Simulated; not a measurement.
**The hydrogen interstitial H_i (bond centre, by S) in LaS2 (P2_1/c) at charge +1**

How does the lattice of LaS2 (P2_1/c) respond to H_i (bond centre, by S) at charge +1, and which states lie at the filling edge? The model is a cell of 48 host atoms with 1 H put in.

Program: an electronic-structure code. Level of theory: plane-wave PAW DFT, PBEsol; relaxation and single points of a defect supercell at fixed charge in a uniform background. Results are calculated unless marked as measured.

### Step 1. The structure

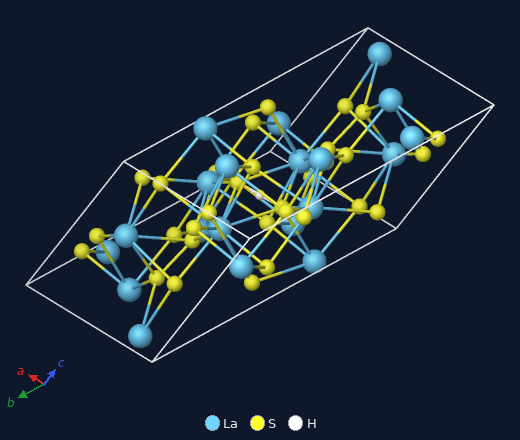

The starting structure, seen from a free direction (lanthanum blue, sulfur yellow, hydrogen white). Some periodic images of atoms are drawn too.

The cell holds 49 atoms: 16 La, 32 S and 1 H. Cell: a = 12.130 Å, b = 12.155 Å, c = 12.130 Å, α = 96.2°, β = 140.8°, γ = 96.7°. It derives from LaS2 (space group P2_1/c). Nearest the centre at fractional (0.250, 0.250, 0.000): H49 at 0.00 Å, S29 at 1.07 Å, S21 at 1.07 Å, La9 at 2.74 Å, La1 at 2.74 Å, S41 at 3.29 Å, S33 at 3.29 Å, S25 at 3.47 Å. The cell carries charge +1.

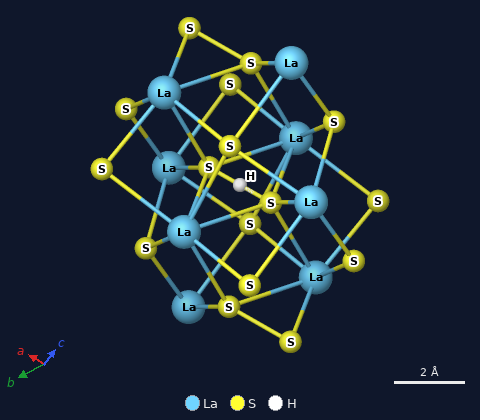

The atoms within 5 Å of the centre.

The host's dielectric constants go in as inputs: principal values (8.03, 9.13, 10.73) for the electrons alone, principal values (16.63, 20.71, 22.42) with the ions, computed on the host (DFPT, PBEsol).

The cell's shortest repeat is 8.1 Å.

### Step 2. Geometry, PBEsol

Random displacements of about 0.05 Å break the site symmetry at the start, so that the relaxation can reach a distorted minimum if there is one. Forces are taken at the zone centre alone. The cell holds 1 electron fewer than the neutral one, with a uniform background that keeps it neutral on the whole.

The input, qp1.relax/input.yaml:

```yaml
crystal:
  lattice:
    - [-8.10155583, 4.07306162, 8.05640467]
    - [8.11194877, -4.07306162, 8.08463659]
    - [8.10155583, 4.07306162, -8.05640467]
  atoms:
    - { symbol: La, position: [0.32793804, 0.04663216, 0.00461725] }
    - { symbol: La, position: [0.32793804, 0.54663216, 0.50461725] }
    - { symbol: La, position: [0.82793804, 0.04663216, 0.50461725] }
    - { symbol: La, position: [0.82793804, 0.54663216, 0.00461725] }
    - { symbol: La, position: [0.45798509, 0.20336784, 0.53130588] }
    - { symbol: La, position: [0.45798509, 0.70336784, 0.03130588] }
    - { symbol: La, position: [0.95798509, 0.20336784, 0.03130588] }
    - { symbol: La, position: [0.95798509, 0.70336784, 0.53130588] }
    - { symbol: La, position: [0.17206196, 0.45336784, 0.99538275] }
    - { symbol: La, position: [0.17206196, 0.95336784, 0.49538275] }
    - { symbol: La, position: [0.67206196, 0.45336784, 0.49538275] }
    - { symbol: La, position: [0.67206196, 0.95336784, 0.99538275] }
    - { symbol: La, position: [0.04201491, 0.29663216, 0.46869412] }
    - { symbol: La, position: [0.04201491, 0.79663216, 0.96869412] }
    - { symbol: La, position: [0.54201491, 0.29663216, 0.96869412] }
    - { symbol: La, position: [0.54201491, 0.79663216, 0.46869412] }
    - { symbol: S, position: [0.22522805, 0.05436594, 0.17263564] }
    - { symbol: S, position: [0.22522805, 0.55436594, 0.67263564] }
    - { symbol: S, position: [0.72522805, 0.05436594, 0.67263564] }
    - { symbol: S, position: [0.72522805, 0.55436594, 0.17263564] }
    - { symbol: S, position: [0.1182697, 0.19563406, 0.92086211] }
    - { symbol: S, position: [0.1182697, 0.69563406, 0.42086211] }
    - { symbol: S, position: [0.6182697, 0.19563406, 0.42086211] }
    - { symbol: S, position: [0.6182697, 0.69563406, 0.92086211] }
    - { symbol: S, position: [0.27477195, 0.44563406, 0.82736436] }
    - { symbol: S, position: [0.27477195, 0.94563406, 0.32736436] }
    - { symbol: S, position: [0.77477195, 0.44563406, 0.32736436] }
    - { symbol: S, position: [0.77477195, 0.94563406, 0.82736436] }
    - { symbol: S, position: [0.3817303, 0.30436594, 0.07913789] }
    - { symbol: S, position: [0.3817303, 0.80436594, 0.57913789] }
    - { symbol: S, position: [0.8817303, 0.30436594, 0.57913789] }
    - { symbol: S, position: [0.8817303, 0.80436594, 0.07913789] }
    - { symbol: S, position: [0.31813334, 0.36945127, 0.31271023] }
    - { symbol: S, position: [0.31813334, 0.86945127, 0.81271023] }
    - { symbol: S, position: [0.81813334, 0.36945127, 0.81271023] }
    - { symbol: S, position: [0.81813334, 0.86945127, 0.31271023] }
    - { symbol: S, position: [0.44325896, 0.38054873, 0.69868207] }
    - { symbol: S, position: [0.44325896, 0.88054873, 0.19868207] }
    - { symbol: S, position: [0.94325896, 0.38054873, 0.19868207] }
    - { symbol: S, position: [0.94325896, 0.88054873, 0.69868207] }
    - { symbol: S, position: [0.18186666, 0.13054873, 0.68728977] }
    - { symbol: S, position: [0.18186666, 0.63054873, 0.18728977] }
    - { symbol: S, position: [0.68186666, 0.13054873, 0.18728977] }
    - { symbol: S, position: [0.68186666, 0.63054873, 0.68728977] }
    - { symbol: S, position: [0.05674104, 0.11945127, 0.30131793] }
    - { symbol: S, position: [0.05674104, 0.61945127, 0.80131793] }
    - { symbol: S, position: [0.55674104, 0.11945127, 0.80131793] }
    - { symbol: S, position: [0.55674104, 0.61945127, 0.30131793] }
    - { symbol: H, position: [0.25, 0.25, 0.0] }
  host:
    repeats: [1, 1, 1]
    atoms:
      - { symbol: La, position: [0.32793804, 0.04663216, 0.00461725] }
      - { symbol: La, position: [0.32793804, 0.54663216, 0.50461725] }
      # ... 46 more atoms of the perfect host
total_charge: 1
basis:
  ecutwfc: 420
  xc_grid: 2
hamiltonian:
  xc: pbesol
kpoints:
  mp_grid: { grid: [1, 1, 1] }
scf:
  occupations: { method: fixed }
  max_iter: 60
output:
  forces: true
  charged_corrections:
    epsilon: [[8.03, 0.0, 0.07], [0.0, 9.13, 0.0], [0.07, 0.0, 10.73]]
    static_epsilon: [[16.66, 0.0, -0.42], [0.0, 20.71, 0.0], [-0.42, 0.0, 22.39]]
    defect_position: [0.25, 0.25, 0.0]
relax:
  f_tol: 0.02
  max_steps: 80
  random_displacement: { amplitude: 0.05, seed: 7032 }
checkpoint:
  write: "../qp1.relax.run"
  compress: false
  write_wavefunctions: true
  write_every: 100000
```

Launch:

```bash
> dft run input.yaml --threads 4 --pin off --max-ram 6594MiB --backend cpu --events-out ev --progress --plain --runs-dir out
```

Numbers of over 12 decimals in the logs are rounded to 6 here.

Output:

```text
[... repeated set-up lines and file paths are left out, and long positions are rounded to six places ...]
Engine: dft, aarch64-unknown-linux-gnu
Pseudopotentials: kind: paw
Pseudopotential: La, paw, valence charge 11, recommended cutoff 420 eV (normal), La.paw
Pseudopotential: S, paw, valence charge 6, recommended cutoff 420 eV (normal), S.paw
Pseudopotential: H, paw, valence charge 1, recommended cutoff 420 eV (normal), H.paw
Functional definition: PBEsol
  exchange = pbesol_x
  correlation = pbesol_c
Crystal: 49 atoms, lattice volume = 1065.931 Å³
Basis set: ecut = 420 eV, 20813 PW (Γ), exchange–correlation on 180×180×180 points (8 copies of the dense FFT grid, shifted against one another)
Bands: 233, of which v1, the nominal top of the filled ones, is band 184 counted from 1 (183 counted from 0)
Symmetry: 1 space group operations
k-points: 1
Non-local potential: La, projectors of the file, l = 0: 3, l = 1: 2, l = 2: 2, l = 3: 3
Non-local potential: S, projectors of the file, l = 0: 2, l = 1: 2, l = 2: 2
Non-local potential: H, projectors of the file, l = 0: 2, l = 1: 1
PAW form: soft (Blöchl's): semilocal exchange-correlation on the pseudo side does not see the compensation charge
PAW frozen core: La, regenerated for the run's functional, and the local potential with it (the file was generated under x = pbe(κ = 0.804, μ = 0.219515), c = pbe(β = 0.066725))
PAW frozen core: S, regenerated for the run's functional, and the local potential with it (the file was generated under x = pbe(κ = 0.804, μ = 0.219515), c = pbe(β = 0.066725))
PAW one-centre angular grid: La, 590 points (default); XC on 64 Gauss nodes
PAW one-centre angular grid: S, 110 points (default); XC on 64 Gauss nodes
PAW one-centre angular grid: H, 110 points (default); XC on 64 Gauss nodes
Initial density: superposition of atomic densities (neutral atoms scaled as one to the charged cell's electrons: chi_scale 0, normalization atom), corrected by the library's trained network
Initial wavefunctions: pseudopotential atomic-orbital guess
Functional: x = pbesol(κ = 0.804, μ = 0.123457), c = pbesol(β = 0.046)
SCF iter   1: F=—  HF=-127004.398797 eV  |F-HF|=—  |Δ(HF+E_count)|=         —  Δρ=7.82e-3  dr2=1.18e0  ethr=1.77e-3  ⟨swp⟩=5.0  Hψ=1052  notcnv=0  defer=46
preconditioner: auto → Resta (q_TF=auto, 2.285 Å⁻¹)  ε∞=4.9  [insulator: Δε(μ)=0.382 eV  Ē_g=10.497 eV  n_scr=218 (ndim 8)  ℏωp=20.8 eV  f_vac=0.000  ε∞_Penn≈4.9]
SCF iter   2: F=—  HF=-127004.157897 eV  |F-HF|=—  |Δ(HF+E_count)|=   2.41e-1  Δρ=3.42e-3  dr2=1.21e-1  ethr=3.20e-4  ⟨swp⟩=4.0  Hψ=420  notcnv=0  defer=47
SCF iter   3: F=—  HF=-127004.146223 eV  |F-HF|=—  |Δ(HF+E_count)|=   1.17e-2  Δρ=1.17e-3  dr2=1.07e-2  ethr=3.28e-5  ⟨swp⟩=4.0  Hψ=360  notcnv=0  defer=47
SCF iter   4: F=—  HF=-127004.146894 eV  |F-HF|=—  |Δ(HF+E_count)|=   6.71e-4  Δρ=2.80e-4  dr2=1.68e-3  ethr=2.90e-6  ⟨swp⟩=3.0  Hψ=375  notcnv=0  defer=47
SCF iter   5: F=—  HF=-127004.146563 eV  |F-HF|=—  |Δ(HF+E_count)|=   3.31e-4  Δρ=8.34e-5  dr2=1.13e-4  ethr=4.56e-7  ⟨swp⟩=2.0  Hψ=322  notcnv=0  defer=47
SCF iter   6: F=—  HF=-127004.146576 eV  |F-HF|=—  |Δ(HF+E_count)|=   1.28e-5  Δρ=2.64e-5  dr2=1.30e-5  ethr=3.07e-8  ⟨swp⟩=2.0  Hψ=356  notcnv=0  defer=47
SCF iter   7: F=-127004.146576 eV  HF=-127004.146576 eV  |F-HF|=5.71e-7  |Δ(HF+E_count)|=   1.82e-7  Δρ=6.92e-6  dr2=1.03e-6  ethr=2.72e-9  ⟨swp⟩=4.0  Hψ=773  notcnv=0
SCF 1 converged in 7 iterations: F = -127004.146576 eV  dr2 = 1.03e-6
  greatest PAW one-centre occupation: 0.972 electrons in one spin orbital (limit 2), on the La atom at site 1 (counted from 0), in its partial waves of l = 0
relax step   1: F+E_penalty+E_count = -127004.14657579 eV  Δ(F+E_penalty+E_count) = +0.000e0 eV  max|allowed force component| = 2.090e1 eV/Å  Δτ_max = 0.0000 Å  (7 SCF iters, dr2 threshold 1.00e-5 eV, accepted)
[... the SCF cycles and remarks between the steps are left out from here to the last step ...]
relax step   2: F+E_penalty+E_count = -127009.53213323 eV  Δ(F+E_penalty+E_count) = -5.386e0 eV  max|allowed force component| = 9.594e0 eV/Å  Δτ_max = 0.1949 Å  (6 SCF iters, dr2 threshold 1.00e-4 eV, accepted)
relax step   3: F+E_penalty+E_count = -127012.87067759 eV  Δ(F+E_penalty+E_count) = -3.339e0 eV  max|allowed force component| = 3.289e0 eV/Å  Δτ_max = 0.1940 Å  (6 SCF iters, dr2 threshold 1.00e-4 eV, accepted)
relax step   4: F+E_penalty+E_count = -127013.74001990 eV  Δ(F+E_penalty+E_count) = -8.693e-1 eV  max|allowed force component| = 1.046e0 eV/Å  Δτ_max = 0.2000 Å  (6 SCF iters, dr2 threshold 1.00e-4 eV, accepted)
relax step   5: F+E_penalty+E_count = -127013.89882514 eV  Δ(F+E_penalty+E_count) = -1.588e-1 eV  max|allowed force component| = 6.004e-1 eV/Å  Δτ_max = 0.2000 Å  (6 SCF iters, dr2 threshold 1.00e-4 eV, accepted)
relax step   6: F+E_penalty+E_count = -127013.97800242 eV  Δ(F+E_penalty+E_count) = -7.918e-2 eV  max|allowed force component| = 8.528e-1 eV/Å  Δτ_max = 0.0720 Å  (5 SCF iters, dr2 threshold 3.64e-5 eV, accepted)
relax step   7: F+E_penalty+E_count = -127014.06399439 eV  Δ(F+E_penalty+E_count) = -8.599e-2 eV  max|allowed force component| = 6.466e-1 eV/Å  Δτ_max = 0.1953 Å  (5 SCF iters, dr2 threshold 1.00e-4 eV, accepted)
relax step   8: F+E_penalty+E_count = -127014.08312448 eV  Δ(F+E_penalty+E_count) = -1.913e-2 eV  max|allowed force component| = 8.121e-1 eV/Å  Δτ_max = 0.1936 Å  (5 SCF iters, dr2 threshold 1.00e-4 eV, accepted)
relax step   9: F+E_penalty+E_count = -127014.09530312 eV  Δ(F+E_penalty+E_count) = -1.218e-2 eV  max|allowed force component| = 3.573e-1 eV/Å  Δτ_max = 0.2000 Å  (5 SCF iters, dr2 threshold 1.00e-4 eV, accepted)
relax step  10: F+E_penalty+E_count = -127014.16655543 eV  Δ(F+E_penalty+E_count) = -7.125e-2 eV  max|allowed force component| = 2.052e-1 eV/Å  Δτ_max = 0.1290 Å  (5 SCF iters, dr2 threshold 2.47e-5 eV, accepted)
relax step  11: F+E_penalty+E_count = -127014.17217062 eV  Δ(F+E_penalty+E_count) = -5.615e-3 eV  max|allowed force component| = 5.303e-2 eV/Å  Δτ_max = 0.0323 Å  (4 SCF iters, dr2 threshold 8.15e-6 eV, accepted)
relax step  12: F+E_penalty+E_count = -127014.17672421 eV  Δ(F+E_penalty+E_count) = -4.554e-3 eV  max|allowed force component| = 8.934e-2 eV/Å  Δτ_max = 0.0552 Å  (6 SCF iters, accepted)
relax step  13: F+E_penalty+E_count = -127014.19263665 eV  Δ(F+E_penalty+E_count) = -1.591e-2 eV  max|allowed force component| = 1.306e-1 eV/Å  Δτ_max = 0.1955 Å  (6 SCF iters, dr2 threshold 5.33e-7 eV, accepted)
relax step  14: F+E_penalty+E_count = -127014.21384395 eV  Δ(F+E_penalty+E_count) = -2.121e-2 eV  max|allowed force component| = 3.312e-1 eV/Å  Δτ_max = 0.1991 Å  (5 SCF iters, dr2 threshold 1.71e-5 eV, accepted)
relax step  15: F+E_penalty+E_count = -127014.25116196 eV  Δ(F+E_penalty+E_count) = -3.732e-2 eV  max|allowed force component| = 4.068e-1 eV/Å  Δτ_max = 0.1952 Å  (5 SCF iters, dr2 threshold 1.00e-4 eV, accepted)
relax step  16: F+E_penalty+E_count = -127014.30054648 eV  Δ(F+E_penalty+E_count) = -4.938e-2 eV  max|allowed force component| = 3.825e-1 eV/Å  Δτ_max = 0.1951 Å  (5 SCF iters, dr2 threshold 1.00e-4 eV, accepted)
relax step  17: F+E_penalty+E_count = -127014.35212033 eV  Δ(F+E_penalty+E_count) = -5.157e-2 eV  max|allowed force component| = 2.129e-1 eV/Å  Δτ_max = 0.2000 Å  (5 SCF iters, dr2 threshold 1.00e-4 eV, accepted)
relax step  18: F+E_penalty+E_count = -127014.36807222 eV  Δ(F+E_penalty+E_count) = -1.595e-2 eV  max|allowed force component| = 5.228e-1 eV/Å  Δτ_max = 0.1952 Å  (5 SCF iters, dr2 threshold 1.40e-5 eV, accepted)
relax step  19: F+E_penalty+E_count = -127014.37956615 eV  Δ(F+E_penalty+E_count) = -1.149e-2 eV  max|allowed force component| = 3.615e-1 eV/Å  Δτ_max = 0.0889 Å  (4 SCF iters, dr2 threshold 8.47e-5 eV, accepted)
relax step  20: F+E_penalty+E_count = -127014.38309525 eV  Δ(F+E_penalty+E_count) = -3.529e-3 eV  max|allowed force component| = 2.661e-1 eV/Å  Δτ_max = 0.0691 Å  (4 SCF iters, dr2 threshold 6.25e-5 eV, accepted)
relax step  21: F+E_penalty+E_count = -127014.39107645 eV  Δ(F+E_penalty+E_count) = -7.981e-3 eV  max|allowed force component| = 4.410e-2 eV/Å  Δτ_max = 0.0480 Å  (4 SCF iters, dr2 threshold 3.39e-5 eV, accepted)
relax step  22: F+E_penalty+E_count = -127014.39131091 eV  Δ(F+E_penalty+E_count) = -2.345e-4 eV  max|allowed force component| = 3.331e-2 eV/Å  Δτ_max = 0.0238 Å  (5 SCF iters, accepted)
relax step  23: F+E_penalty+E_count = -127014.39153546 eV  Δ(F+E_penalty+E_count) = -2.246e-4 eV  max|allowed force component| = 2.470e-2 eV/Å  Δτ_max = 0.0104 Å  (4 SCF iters, accepted)
SCF iter   1: F=—  HF=-127014.391909 eV  |F-HF|=—  |Δ(HF+E_count)|=         —  Δρ=1.11e-4  dr2=2.14e-4  ethr=1.61e-7  ⟨swp⟩=5.0  Hψ=593  notcnv=0  defer=47
SCF iter   2: F=—  HF=-127014.391860 eV  |F-HF|=—  |Δ(HF+E_count)|=   4.95e-5  Δρ=5.66e-5  dr2=3.28e-5  ethr=5.83e-8  ⟨swp⟩=2.0  Hψ=334  notcnv=0  defer=45
SCF iter   3: F=—  HF=-127014.391616 eV  |F-HF|=—  |Δ(HF+E_count)|=   2.43e-4  Δρ=1.54e-5  dr2=3.39e-6  ethr=8.92e-9  ⟨swp⟩=2.0  Hψ=301  notcnv=0  defer=44
SCF iter   4: F=—  HF=-127014.391616 eV  |F-HF|=—  |Δ(HF+E_count)|=   5.75e-7  Δρ=3.58e-6  dr2=2.06e-7  ethr=9.22e-10  ⟨swp⟩=2.0  Hψ=309  notcnv=0  defer=44
SCF iter   5: F=-127014.391616 eV  HF=-127014.391616 eV  |F-HF|=1.26e-8  |Δ(HF+E_count)|=  1.46e-10  Δρ=1.25e-6  dr2=2.72e-8  ethr=2.72e-11  ⟨swp⟩=5.0  Hψ=693  notcnv=0
SCF 24 converged in 5 iterations: F = -127014.391616 eV  dr2 = 2.72e-8
relax step  24: F+E_penalty+E_count = -127014.39161569 eV  Δ(F+E_penalty+E_count) = -8.023e-5 eV  max|allowed force component| = 1.316e-2 eV/Å  Δτ_max = 0.0037 Å  (5 SCF iters, accepted)
NSCF: frozen V_eff on 1 k-points
the band table was solved once a step of the walk had ended and its energy, with any forces and stress, was formed, with the checks that follow a solve (1405 applications of the Hamiltonian). They found nothing against the state; [...]
SCF converged after 5 iterations
Free energy (F): -127014.391616 eV
Harris-Foulkes:  -127014.391616 eV  (|F-HF|=1.26e-8)
Internal energy: -127014.391616 eV  (E = F + TS)
E sigma→0 (E₀):  -127014.391616 eV
Fermi energy:    9.597375 eV
--- Per-component energies (eV) ---
  E_band       = -229.642423
  E_kinetic    = 6513.353764
  E_local      = -7518.047348  (includes V_loc(G=0)·N_el)
  E_nonlocal   = 2488.919540
  E_hartree    = 2344.720262
  E_xc         = -5313.619896
  E_vxc        = -5183.861512  (∫ρ·V_xc dr)
  E_paw        = -103968.220419  (= ΣΔE_a)
  E_vpaw       = -1219.446433  (= ΣTr[D̂ρ^β])
  E_aug_tail   = -0.001041  (compensation charges beyond the density's cutoff)
  E_ewald      = -21566.191007
  E_core_change = 4.694529  (= ΣΔE_core)
  E_smearing   = -0.000000  (= −TS)
  E_closure    = 0.000000  (closes the sum)
  E_deformation_potential = 17.393916  (in the stress; not in F)
  Σ components = -127014.391616   (vs F -127014.391616, Δ=0.00e0)
--- Forces (eV/Å), atoms counted from 1 ---
  atom   1  La    -0.00039089    -0.00123108    -0.00180838
  atom   2  La     0.00109026    -0.00014705    -0.00033112
  [... 6 atoms left out ...]
  atom   9  La     0.00072950    -0.00067606    -0.00184439
  [... 7 atoms left out ...]
  atom  17  S     -0.00112646     0.00052245     0.00105838
  [... 3 atoms left out ...]
  atom  21  S      0.00038940     0.00087663    -0.00123151
  [... 1 atom left out ...]
  atom  23  S      0.00214848    -0.00182056    -0.00461514
  [... 1 atom left out ...]
  atom  25  S      0.00085434    -0.00158987    -0.00461246
  [... 3 atoms left out ...]
  atom  29  S     -0.00038037    -0.00133263     0.00230741
  [... 3 atoms left out ...]
  atom  33  S      0.00030183    -0.00097315     0.00015117
  [... 7 atoms left out ...]
  atom  41  S     -0.00076905     0.00074143     0.00009265
  [... 7 atoms left out ...]
  atom  49  H      0.00012015     0.00164581     0.00031656
  max |Σ_I F_I| component: 2.27e-5 eV/Å
--- Charged-cell corrections in eV (Makov–Payne, q = +1.000 e, ε = [[16.660, 0.000, -0.420], [0.000, 20.710, 0.000], [-0.420, 0.000, 22.390]]) ---
  F (periodic)     = -127014.391616  (uncorrected; the corrections below are reported, never added to it)
  E_corr1          = +0.096467  (monopole, q²α_M/2ε̄L, of the cell on which ε is isotropic)
  F Makov-Payne    = -127014.295149  (F + E_corr1; no measured alignment; for a localised charge, not one spread in a band: unchecked)
  no potential alignment in this run, which stands beside a crystal: run the host's input off dft write-host-input, and read the two finished runs by dft place-levels (neither reads a slab, a wire or a sheet, whose cell leaves a vacuum)
--- Band table (eV) ---
  k-point 0: bands = ["-22.2768", "-22.2592", "-22.2399", "-22.2283", [... 225 left out ...] "12.4425", "12.4468", "12.4547", "12.4642"]
--- Relaxed structure (24 steps of the walk, 24 accepted, 0 SCFs on fresh bases) ---
  F+E_penalty+E_count = -127014.39161569 eV   max|allowed force component| = 1.316e-2 eV/Å
  atoms:
    - { symbol: La, position: [0.312461, 0.042777, -0.005542] }
    - { symbol: La, position: [0.331661, 0.546669, 0.507623] }
    [... 6 atoms left out ...]
    - { symbol: La, position: [0.173546, 0.452988, 1.003257] }
    [... 7 atoms left out ...]
    - { symbol: S, position: [0.223529, 0.049849, 0.175040] }
    [... 3 atoms left out ...]
    - { symbol: S, position: [0.019835, 0.151641, 0.862905] }
    [... 1 atom left out ...]
    - { symbol: S, position: [0.628055, 0.206865, 0.423306] }
    [... 1 atom left out ...]
    - { symbol: S, position: [0.278444, 0.450085, 0.828197] }
    [... 3 atoms left out ...]
    - { symbol: S, position: [0.365766, 0.292431, 0.060861] }
    [... 3 atoms left out ...]
    - { symbol: S, position: [0.317124, 0.368011, 0.310083] }
    [... 7 atoms left out ...]
    - { symbol: S, position: [0.182712, 0.128694, 0.688409] }
    [... 7 atoms left out ...]
    - { symbol: H, position: [0.204160, 0.280231, -0.124291] }
```

Elapsed: 99 s, on 4 threads of Arm Neoverse V2, shared host; peak memory 1.3 GiB; 6.2 min of CPU time.

[end of part 1 of 2]

[Logs are printed without paths, hosts, clocks, repeated set-up lines and the standing remarks that a program may print on its own settings, such as how far it seeks lower states.]

[Hosts, paths, dates, database ids (printed as entryN), source tags and the programs' standing remarks are cut or masked in the printed files.]

[A defect's name tells the site on which it was built; relaxed atoms can leave that site.]

[For some hosts the program warned that the k-mesh of the response run may be too coarse for force constants and the static dielectric constant; such warnings are not shown here.]
